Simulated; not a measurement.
# ZnS (F-43m): in-plane stress against strain, fitted and tested on a withheld row

The database entry behind the starting cell differs from later determinations by our own check (about 0.1 % short), so it need not match the best structure at ambient conditions.

System: ZnS (F-43m), 1 S and 1 Zn in the cell. From the study “ZnS (F-43m) under biaxial strain in the (111) plane”.

Method: DFT LDA, scalar-relativistic, plane waves, PAW; PAW set soft_1. Settings shared by all rows: cutoff 420 eV. The PAW files were made for PBE; the program adapts parts of them to the functional of the run, but their partial waves stay those of PBE, an approximation that was not tested in this session. Only the zone centre was solved, so an instability at another wavevector cannot show here.

Stress is positive in compression; energies are extrapolated to zero smearing, and E0 is that at rest; the axis is the normal of the plane; the edges not held and the atoms are relaxed in each cell.

Computed values, one withheld:

| strain (%) | in-plane stress (GPa) |
| --- | --- |
| -4 | 7.55 |
| -3 | 5.55 |
| -2 | 3.63 |
| -1 | ? |
| 0 | -0.01 |
| 1 | -1.69 |
| 2 | -3.29 |
| 3 | -4.79 |
| 4 | -6.18 |

**Question.** What in-plane stress should the row at strain = -1 % hold? Fit a suitable law to the other rows.

**Law.** Hooke's law makes the stress proportional to the strain at first, and higher-order elasticity bends the line, so a cubic is fitted; stress is positive in compression. In symbols, σ = c0 + c1 x + c2 x² + c3 x³, x in %, with in-plane stress in GPa.

**Fit.** Least squares on 8 rows gives c0 = -0.0048466, c1 = -1.7332, c2 = 0.043067 and c3 = 0.0010635.

| strain (%) | computed | fit | computed − fit |
| --- | --- | --- | --- |
| -4 | 7.55 | 7.549 | 0.001 |
| -3 | 5.55 | 5.554 | -0.004 |
| -2 | 3.63 | 3.625 | 0.005 |
| 0 | -0.01 | -0.005 | -0.005 |
| 1 | -1.69 | -1.694 | 0.004 |
| 2 | -3.29 | -3.290 | 0.000 |
| 3 | -4.79 | -4.788 | -0.002 |
| 4 | -6.18 | -6.181 | 0.001 |

The slope at zero strain gives a biaxial modulus of −100 c1 = 173 GPa in the (111) plane.

**Prediction.** At strain = -1 % the law predicts 1.770 GPa. The computed value is 1.77 GPa, within one unit of its last digit of the prediction. The row lies between fitted rows, so this is an interpolation. The miss is of the size of the rounding of the printed values.

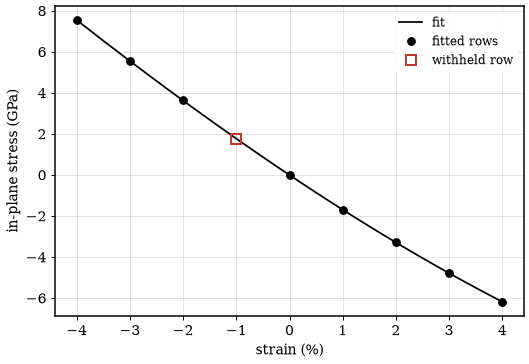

The rows, the fitted law and the withheld row.

Measured cost of this study's runs, whether or not they are used above (LDA, ZnS, 2 atoms, cutoff 420 eV), all on 4 threads of Arm Neoverse V2, shared host:

| run | k-mesh | runs | wall time |
| --- | --- | --- | --- |
| cell relaxation | 10×10×10 | 1 | 3.9 s |
| cell relaxation | 12×12×12 | 9 | 3.2 to 15 s each |
| DFPT phonons | 12×12×12 | 9 | 26 to 38 s each |

[Hosts, paths, dates, database ids (printed as entryN), source tags and the programs' standing remarks are cut or masked in the printed files.]
